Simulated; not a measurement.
# The hydrogen on a lattice site H_F in KF (Fm-3m) at charge +1, part 2 of 2

One charge state (+1) of a hydrogen on a lattice site in KF (Fm-3m), run in a cell of 54 host atoms with 1 F taken out and 1 H put in.

Plane-wave PAW DFT, PBEsol and HSE06; relaxation and single points of a defect supercell at fixed charge in a uniform background.

So far: The structure; Relaxing the atoms, PBEsol.

## (3) Geometry, HSE06

Level of this step: plane-wave PAW DFT, HSE06; relaxation of all atoms of a supercell at fixed charge in a uniform background; PAW set soft_1.

A change of functional changes the forces, most of all where a carrier localises, so the structure is relaxed again under HSE06.

The sampling is now the zone centre alone.

The input, qp1_M1.hrelax/input.yaml:

```yaml
crystal:
  checkpoint: "../qp1_M1.relax.run"
  host: checkpoint
total_charge: 1
basis:
  ecutwfc: 420
  xc_grid: 2
hamiltonian:
  xc: hse06
  pseudopotentials: { kind: paw, paw: { folder: soft_1 } }
kpoints:
  mp_grid: { grid: [1, 1, 1] }
magnetization:
  spin_polarized: true
  initial_magnetization: 1
  spin_locking: { lock_magnetization: hard }
scf:
  occupations: { method: fixed }
  max_iter: 80
output:
  forces: true
  charged_corrections:
    epsilon: 2.02
    static_epsilon: 6.21
    defect_position: [0.5, 0.5, 0.5]
relax:
  f_tol: 0.03
  max_steps: 40
  escape_saddle: false
checkpoint:
  read: "../qp1_M1.relax.run"
  write: "../qp1_M1.hrelax.run"
  compress: false
  write_wavefunctions: true
  write_every: 100000
```

Run with:

```bash
$ dft run input.yaml --threads 4 --pin off --max-ram 14131MiB --backend cpu --events-out ev --progress --plain --runs-dir out
```

Numbers of over 12 decimals in the logs are rounded to 6 here.

What it wrote:

```text
[...]
Warning: checkpoint.read: hamiltonian.xc differs: saved pbesol, current hse06; the SCF iterates under this deck's functional from the saved state
crystal.checkpoint: the structure is that of <dir>, a `relax` run, at its step 4: its result, under pbesol at a charge of 1 e; 54 atoms read, 0 with a starting moment; this deck's functional is hse06; crystal.structure_sha256 for this input is
exact exchange: scf.exx.singularity resolves to wigner_seitz, which cuts the screened interaction at the faces of the exchange supercell's Wigner-Seitz cell, so that each pair interacts once, at the shortest of its separations (the periodic images that this [...]
[...]
davidson cushion auto → on  (no smearing: the cushion is to keep the highest requested band from converging to the state above it; pin scf.eigensolver.cushion to override)
Crystal: 54 atoms, lattice volume = 1009.949 Å³
Basis set: ecut = 420 eV, 19795 PW (Γ), exchange–correlation on 160×160×160 points (8 copies of the dense FFT grid, shifted against one another)
Bands: 267, of which v1, the nominal top of the filled ones, is band 213 counted from 1 (212 counted from 0)
Symmetry: 1 space group operations
[...]
k-points: 1
[...]
Starting moments: Σ|m| = 1 μB on 54 of 54 sites; this step starts from the density that it was given
[...]
iter 1 solved again at ethr=2.76e-4 eV; its pass at ethr=1.00e-1 eV (dr2=1.17e0 eV) is discarded
[...]
SCF iter   8: F=-62625.637880 eV  HF=-62625.637880 eV  |F-HF|=1.52e-7  |Δ(HF+E_count)|=   4.99e-6  Δρ=1.97e-6 (↑1.65e-6 ↓1.97e-6)  dr2=8.38e-8  dr2_m=8.43e-9  M=1.000 μB ∫|m|=1.025 μB  ethr=7.64e-11  ⟨swp⟩=8.0  Hψ=1858  notcnv=0  defer=1
SCF 1 converged in 8 iterations: F = -62625.637880 eV  dr2 = 8.38e-8
[...]
Exchange kernel: α = 0.2500, screened, ω = 0.2079 Å⁻¹, Wigner–Seitz truncation, v(0) = 920.7640 eV·Å³, q-mesh 1×1×1, nearest image of the exchange supercell L = 11.26 Å, pair-density grid 45×45×45, without the augmentation charges, whose exchange is taken in [...]
Frozen-core exchange: fock
[...]
SCF iter   1: F=—  HF=-62644.788164 eV  |F-HF|=—  |Δ(HF+E_count)|=         —  Δρ=3.70e-3 (↑3.65e-3 ↓3.70e-3)  dr2=6.55e-1  dr2_m=7.11e-5  M=1.000 μB ∫|m|=1.031 μB  β_m=0.30  ethr=7.64e-5  ⟨swp⟩=5.0  Hψ=2918  notcnv=0
eigensolver tolerance schedule calibrated: the retry pair's looser diagonalisation under-reported the residual by θ = 0.49 (0.16/decade); [...]
SCF iter   2: F=—  HF=-62644.699543 eV  |F-HF|=—  |Δ(HF+E_count)|=   8.86e-2  Δρ=1.96e-3 (↑1.94e-3 ↓1.96e-3)  dr2=1.61e-1  dr2_m=5.02e-5  M=1.000 μB ∫|m|=1.025 μB  β_m=0.41  ethr=6.07e-5  ⟨swp⟩=3.0  Hψ=1379  notcnv=0
[...]
SCF iter   7: F=-62644.656196 eV  HF=-62644.656203 eV  |F-HF|=6.35e-6  |Δ(HF+E_count)|=   4.74e-5  Δρ=1.76e-5 (↑1.59e-5 ↓1.76e-5)  dr2=9.92e-6  dr2_m=5.02e-8  M=1.000 μB ∫|m|=1.022 μB  ethr=2.64e-8  ⟨swp⟩=5.0  Hψ=1639  notcnv=0
SCF 2 stopped early in 7 iterations: F = -62644.656196 eV  dr2 = 9.92e-6
  Residual-converged pass: ⟨swp⟩=3.0  Hψ=1479  notcnv=0  max |occ|·‖R‖ = 5.6e-6 eV (tolerance 6.7e-6 eV)  dr2=9.90e-6  dr2_m=5.09e-8  dr2_onsite=3.48e-7  max |Δocc| = 0.0e0
hybrid outer 1: dexx = +1.024e-1 eV, tail = 1.59e-4 eV
SCF iter   1: F=—  HF=-62644.657454 eV  |F-HF|=—  |Δ(HF+E_count)|=         —  Δρ=1.96e-5 (↑1.90e-5 ↓1.96e-5)  dr2=5.75e-6  dr2_m=9.39e-9  M=1.000 μB ∫|m|=1.022 μB  β_m=0.30  ethr=1.87e-7  ⟨swp⟩=3.5  Hψ=1345  notcnv=0
[...]
SCF iter   5: F=-62644.657456 eV  HF=-62644.657456 eV  |F-HF|=6.29e-8  |Δ(HF+E_count)|=   4.65e-8  Δρ=1.73e-6 (↑1.63e-6 ↓1.73e-6)  dr2=7.59e-8  dr2_m=9.23e-11  M=1.000 μB ∫|m|=1.022 μB  ethr=6.23e-11  ⟨swp⟩=4.0  Hψ=1220  notcnv=0
SCF 3 converged in 5 iterations: F = -62644.657456 eV  dr2 = 7.59e-8
[...]
hybrid outer 2: dexx = +1.886e-6 eV, tail = 2.01e-7 eV, Δε = 1.06e-3 eV (about 4.06e-5 eV left of the loop's levels), ΔF = 9.81e-4 eV/Å (tail 2.90e-4)
this state was not tested for a lower state beside it, because the functional holds exact exchange (a hybrid, or Hartree-Fock), whose exchange loop this test does not read (fock_operator); [...]
relax step   1: F+E_penalty+E_count = -62644.65745629 eV  Δ(F+E_penalty+E_count) = +0.000e0 eV  max|allowed force component| = 2.968e-2 eV/Å  Δτ_max = 0.0000 Å  (20 SCF iters, accepted)
hybrid SCF converged: 2 outer / 12 inner (+8 warm-up), last move |dexx| = 1.89e-6 eV, tail = 2.01e-7 eV
Magnetization: 1.0000 μB (213.0000 up, 212.0000 down)
Absolute magnetization: 1.0227 μB (∫|ρ↑−ρ↓|, with the PAW one-centre terms)
[...]
Per-site moments (μB) at R_I (Å): [(3.0918606578800885e-5, 1.081410), (-1.580507942925484e-8, 1.091864), (4.956755887391798e-6, 1.092006), [... 51 left out ...]
Free energy (F): -62644.657456 eV
[...]
Internal energy: -62644.657456 eV  (E = F + TS)
E sigma→0 (E₀):  -62644.657456 eV
Fermi energy:    0.055747 (↑ 0.055198, ↓ 0.055747) eV
[...]
--- Forces (eV/Å), atoms counted from 1 ---
  atom   1  K      0.00002193    -0.00062098     0.00039560
  atom   2  F      0.00238265     0.00256636     0.00267250
  [... 7 atoms left out ...]
  atom  10  F     -0.00008087     0.00281096     0.00174500
  [... 11 atoms left out ...]
  atom  22  F      0.00069212     0.00056806     0.00226592
  [... 1 atom left out ...]
  atom  24  F     -0.00059372    -0.00172462     0.00132871
  [... 3 atoms left out ...]
  atom  28  H     -0.00433426     0.00094927     0.00045905
  atom  29  K     -0.00027545    -0.00067741     0.02912054
  [... 3 atoms left out ...]
  atom  33  K     -0.00078884     0.02757030    -0.00023394
  [... 1 atom left out ...]
  atom  35  K     -0.02690746     0.00187227    -0.00037108
  [... 9 atoms left out ...]
  atom  45  K      0.02967706     0.00090082     0.00090163
  [... 1 atom left out ...]
  atom  47  K      0.00088847    -0.02757455     0.00084617
  [... 3 atoms left out ...]
  atom  51  K      0.00032540    -0.00015620    -0.02843463
  [... 3 atoms left out ...]
  max |Σ_I F_I| component: 1.30e-5 eV/Å
--- Charged-cell corrections in eV (Makov–Payne, q = +1.000 e, ε = 6.210) ---
[...]
E_corr1          = +0.333762  (monopole, q²α_M/2εL)
[...]
--- Band table (eV) ---
[...]
guard bands above this table: 25 of the run's 267 bands. The solve was not asked for them (output.publish_guard_bands: true or output.eigenvalues: true publishes all)
--- Relaxed structure (1 steps of the walk, 1 accepted, 0 SCFs on fresh bases) ---
  F+E_penalty+E_count = -62644.65745629 eV   max|allowed force component| = 2.968e-2 eV/Å
  atoms:
    - { symbol: K, position: [0.000228, 0.000406, -0.000238] }
    - { symbol: F, position: [0.166512, 0.166631, 0.165887] }
    [... 7 atoms left out ...]
    - { symbol: F, position: [0.173191, 0.500522, 0.499706] }
    [... 11 atoms left out ...]
    - { symbol: F, position: [0.500109, 0.173470, 0.499814] }
    [... 1 atom left out ...]
    - { symbol: F, position: [0.500246, 0.173422, 0.826759] }
    [... 3 atoms left out ...]
    - { symbol: H, position: [0.499240, 0.501198, 0.500377] }
    - { symbol: K, position: [0.320702, 0.321034, 0.679281] }
    [... 3 atoms left out ...]
    - { symbol: K, position: [0.320828, 0.679940, 0.320285] }
    [... 1 atom left out ...]
    - { symbol: K, position: [0.320703, 0.680022, 0.679092] }
    [... 9 atoms left out ...]
    - { symbol: K, position: [0.679506, 0.321081, 0.320355] }
    [... 1 atom left out ...]
    - { symbol: K, position: [0.679667, 0.321040, 0.679024] }
    [... 3 atoms left out ...]
    - { symbol: K, position: [0.679718, 0.679772, 0.320356] }
    [... 3 atoms left out ...]
```

The job ended after 3.7 min (4 threads of Arm Neoverse V1, shared host; peak memory 2.8 GiB; 14 min of CPU time).

No atom moved by 0.005 Å in the relaxation.

The largest force component ends at 0.0297 eV/Å, within the tolerance of 0.03 eV/Å.

## (4) Single point

Exact exchange opens the gap and lessens the self-interaction that spreads bound carriers; this run is a single point that starts from the saved hybrid relaxation. This run also reports how far each state near the gap is spread, and the spin density at the nuclei.

The sampling is now one point at (¼, ¼, ¼).

The input, qp1_M1.hybq/input.yaml:

```yaml
crystal:
  checkpoint: "../qp1_M1.hrelax.run"
  host: checkpoint
total_charge: 1
basis:
  ecutwfc: 420
  xc_grid: 2
hamiltonian:
  xc: hse06
  pseudopotentials: { kind: paw, paw: { folder: soft_1 } }
kpoints:
  mp_grid: { grid: [1, 1, 1], shift: [0.25, 0.25, 0.25] }
magnetization:
  spin_polarized: true
  initial_magnetization: 1
  spin_locking: { lock_magnetization: hard }
scf:
  occupations: { method: fixed }
  max_iter: 80
output:
  forces: true
  charged_corrections:
    epsilon: 2.02
    static_epsilon: 6.21
    defect_position: [0.5, 0.5, 0.5]
  eigenvalues: true
  eigenstates: { localisation: true }
  populations: true
  efg: {}
  write_density: true
  write_potential: true
  volumetric_format: npy
checkpoint:
  read: "../qp1_M1.hrelax.run"
  write: "../qp1_M1.hybq.run"
  compress: false
  write_wavefunctions: false
  write_every: 100000
```

What it wrote:

```text
[...]
Warning: kpoints.mp_grid.shift: disabling space-group detection — at a shift other than 0 and half a step a hybrid functional's run that is held to the crystal's symmetry can end above its lowest state, and by default nothing tells of it, so the full k-mesh [...]
[...]
Crystal: 54 atoms, lattice volume = 1009.949 Å³
Basis set: ecut = 420 eV, 19795 PW (Γ), exchange–correlation on 160×160×160 points (8 copies of the dense FFT grid, shifted against one another)
Bands: 267, of which v1, the nominal top of the filled ones, is band 213 counted from 1 (212 counted from 0)
Symmetry: 1 space group operations
k-points: 1
[...]
Stability of the state it starts from, as read at its close in the collinear treatment: not read, because the functional holds exact exchange (a hybrid, or Hartree-Fock), whose exchange loop this test does not read (fock_operator); its run was given moments
[...]
E_corr1          = +1.026070  (monopole, q²α_M/2εL)
  F Makov-Payne    = n/a  (the rows are of the electrons' constant alone; dft place-levels tells what screens the charge)
[...]
--- Band table (eV) ---
[...]
--- Löwdin populations: 54 sites ---
  site symbol       q [e]    m [muB]
     0      K      8.1261     0.0002
     1      F      7.8029    -0.0000
  [... 7 atoms left out ...]
     9      F      7.8023     0.0012
  [... 11 atoms left out ...]
    21      F      7.8023     0.0011
  [... 1 atom left out ...]
    23      F      7.8024     0.0011
  [... 3 atoms left out ...]
    27      H      0.9533     0.9282
    28      K      8.1247     0.0088
  [... 3 atoms left out ...]
    32      K      8.1247     0.0088
  [... 1 atom left out ...]
    34      K      8.1248     0.0089
  [... 9 atoms left out ...]
    44      K      8.1246     0.0087
  [... 1 atom left out ...]
    46      K      8.1247     0.0088
  [... 3 atoms left out ...]
    50      K      8.1247     0.0088
  [... 3 atoms left out ...]
  spilling = 0.004251 (of n_electrons = 425.000000)
[key lines of the parts left out:]
Magnetization: 1.0000 μB (213.0000 up, 212.0000 down)
Free energy (F): -62644.664501 eV
Fermi energy:    0.031912 (↑ 0.031403, ↓ 0.031912) eV
```

The job ended after 11 min (4 threads; peak memory 4.8 GiB).

Reading the cycles: dr2 is the Hartree energy of the density residual (eV), the measure of convergence; HF is the Harris–Foulkes estimate of the energy, which meets the free energy F at convergence.

Under HSE06 at one point at (¼, ¼, ¼) the largest force component on this structure is 0.03 eV/Å.

States next to the filling edge at the first k-point, on the run's own zero (eigenstates.tsv). The participation number counts the atoms that a state is spread over, of 54; bands count from 0.

```
spin  band  energy (eV)  occupation  participation  largest share on  share
down   206        0.001        1.00           11.3                F2   0.14
down   207        0.001        1.00           11.3                F2   0.14
down   208        0.003        1.00           13.6                F2   0.12
down   209        0.005        1.00           11.1                F8   0.12
down   210        0.032        1.00           14.4               F52   0.10
down   211        0.032        1.00           14.4               F48   0.10
down   212        4.643        0.00            1.6               H28   0.78
down   213        8.668        0.00           52.8               H28   0.03
down   214        9.645        0.00           23.5               H28   0.15
down   215        9.761        0.00           11.2               H28   0.24
down   216        9.761        0.00           11.3               H28   0.24
  up   207        0.001        1.00           11.1                F2   0.15
  up   208        0.001        1.00           11.1                F2   0.15
  up   209        0.003        1.00           13.5                F2   0.12
  up   210        0.005        1.00           11.1                F8   0.12
  up   211        0.031        1.00           14.3               F52   0.10
  up   212        0.031        1.00           14.3               F48   0.10
  up   213        8.556        0.00           53.3               H28   0.03
  up   214        9.387        0.00           11.2               H28   0.26
  up   215        9.433        0.00            7.2               H28   0.33
  up   216        9.433        0.00            7.2               H28   0.33
  up   217       10.157        0.00           43.1               H28   0.08
```

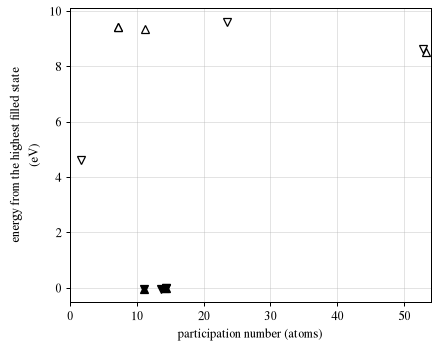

States next to the filling edge at the first k-point: energy against spread. Filled marks are occupied, open marks empty; triangles up and down are the spins.

Under HSE06 at one point at (¼, ¼, ¼), the highest filled state is spin down, spread over 14 of 54 atoms, and the lowest empty one, 4.61 eV above it, is spin down, spread over 2 of 54 atoms.

Valence electrons by atom (Löwdin), nearest atoms first, with the excess over far atoms of the same element, which can also hold differences between inequivalent host sites (the log counts sites from 0):

```
atom  distance from the centre (Å)  electrons  excess
 H28                          0.01      0.953       -
 K29                          2.85      8.125   0.000
 K45                          2.86      8.125   0.000
 K47                          2.86      8.125   0.000
 K33                          2.86      8.125   0.000
 K35                          2.86      8.125   0.000
 K51                          2.86      8.125   0.000
 F22                          3.68      7.802  -0.001
```

The largest moments in the atoms' spheres: H28 0.86, K35 0.00, K33 0.00, K29 0.00, K51 0.00, K47 0.00 μB.

Isotropic hyperfine couplings from the contact spin densities (Fermi contact term with core polarisation, no dipolar part), the largest:

```
atom  isotope  distance from the centre (Å)  contact spin density (e/Å³)  A (MHz)
 H28       1H                          0.01                         2.23   1476.9
 K35      39K                          2.86                       0.0634      2.0
 K33      39K                          2.86                       0.0618      1.9
 K29      39K                          2.85                       0.0613      1.9
 K51      39K                          2.86                       0.0608      1.9
 K47      39K                          2.86                       0.0608      1.9
 K45      39K                          2.86                       0.0590      1.8
 F18      19F                          5.34                      0.00272      1.7
 F14      19F                          5.34                      0.00267      1.7
  F6      19F                          5.34                      0.00266      1.7
```

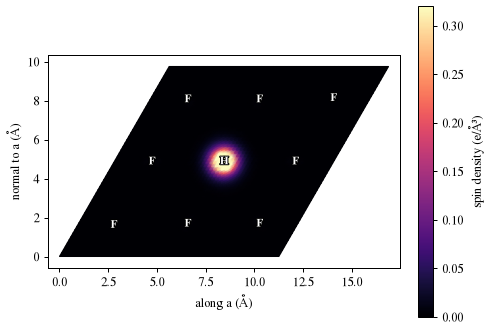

Spin density in the ac plane at fractional y = 0.500, through the centre, with atoms of F and H within 0.45 Å of it.

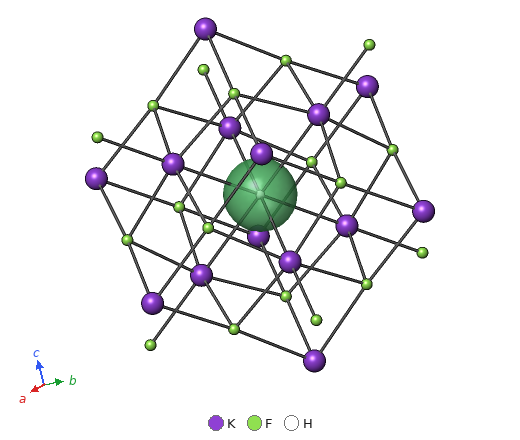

Surface of spin density = 0.053 e/Å³, which holds about 70 % of the integral of its size. Atoms within 5.5 Å of the centre are drawn.

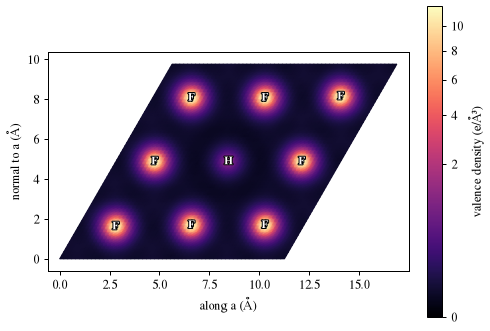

Valence density in the ac plane at fractional y = 0.500, through the centre, with atoms of F and H within 0.45 Å of it. It is the smooth field of the valence electrons, not physical close to the nuclei. The colour scale is stretched toward low values.

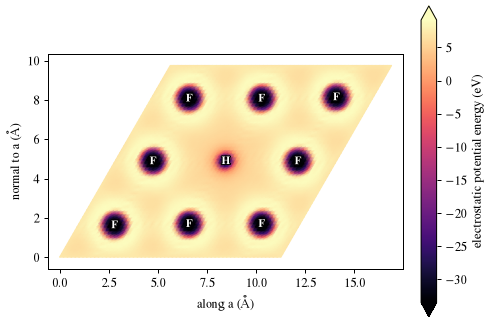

Electrostatic potential energy in the ac plane at fractional y = 0.500, through the centre, with atoms of F and H within 0.45 Å of it. With pseudopotentials it is smooth inside the atoms' cores, unlike the true potential.

From the caveats of place-levels on the HSE06 run of this state at one point at (¼, ¼, ¼), each cut to its opening words:

- charge +1 (1 μB): how wide its charge is, is not read beside other atoms or cores, and a band state would take no correction
- charge +1 (1 μB): its alignment with the host at atomic sites is doubtful: the cell is too small to show whether the defect's potential has decayed: take a larger one
- charge +1 (1 μB): flagged: stability check not made

## (5) What came out

```
charge                                                                 : +1
total moment                                                           : 1.00 μB, locked in the input
energy gained in the first finished relaxation of this state as set up : 0.86 eV, from the randomly displaced start
largest displacement from the ideal sites (PBEsol)                     : 0.20 Å
neighbours of H28 (PBEsol)                                             : K 2.85, K 2.85, K 2.86, K 2.86, K 2.86, K 2.87 Å
correction by place-levels, image charge and alignment (HSE06)         : 0.30 eV
move of H28 off its site                                               : 0.01 Å
highest filled state at the first k-point                              : spin down, spread over 14 of 54 atoms
lowest empty state at the first k-point                                : 4.61 eV above it, spin down, spread over 2 of 54 atoms
largest moment in an atom's sphere                                     : 0.86 μB on H28, 0.0 Å from the centre
largest contact hyperfine coupling                                     : 1477 MHz (1H, H28)
```

**Reading.** At charge +1 the cell relaxes by 0.86 eV from its start (a figure that depends in part on that start) in its first finished relaxation; after the last one (PBEsol) atoms stand up to 0.20 Å from the ideal sites; at the first k-point the highest filled state is spread over 14 of 54 atoms and the lowest empty one lies 4.61 eV above it. place-levels (HSE06) holds charge +1 at 1 μB, and puts (+1/0) at 2.71 eV above the valence top, with a gap of 8.29 eV. The energy fell by 0.865 eV from the randomly displaced start; against the sites as typed, K29 ends farthest off, by 0.20 Å, once the mean shift is taken out. The forces under HSE06 were under the tolerance (0.03 eV/Å) from the start, so no atom moved. Keep in mind: one k-point off the zone centre stands for the whole zone.

[Logs are printed without paths, hosts, clocks, repeated set-up lines and the standing remarks that a program may print on its own settings, such as how far it seeks lower states.]

[Hosts, paths, dates, database ids (printed as entryN), source tags and the programs' standing remarks are cut or masked in the printed files.]

[A defect's name tells the site on which it was built; relaxed atoms can leave that site.]

[For some hosts the program warned that the k-mesh of the response run may be too coarse for force constants and the static dielectric constant; such warnings are not shown here.]
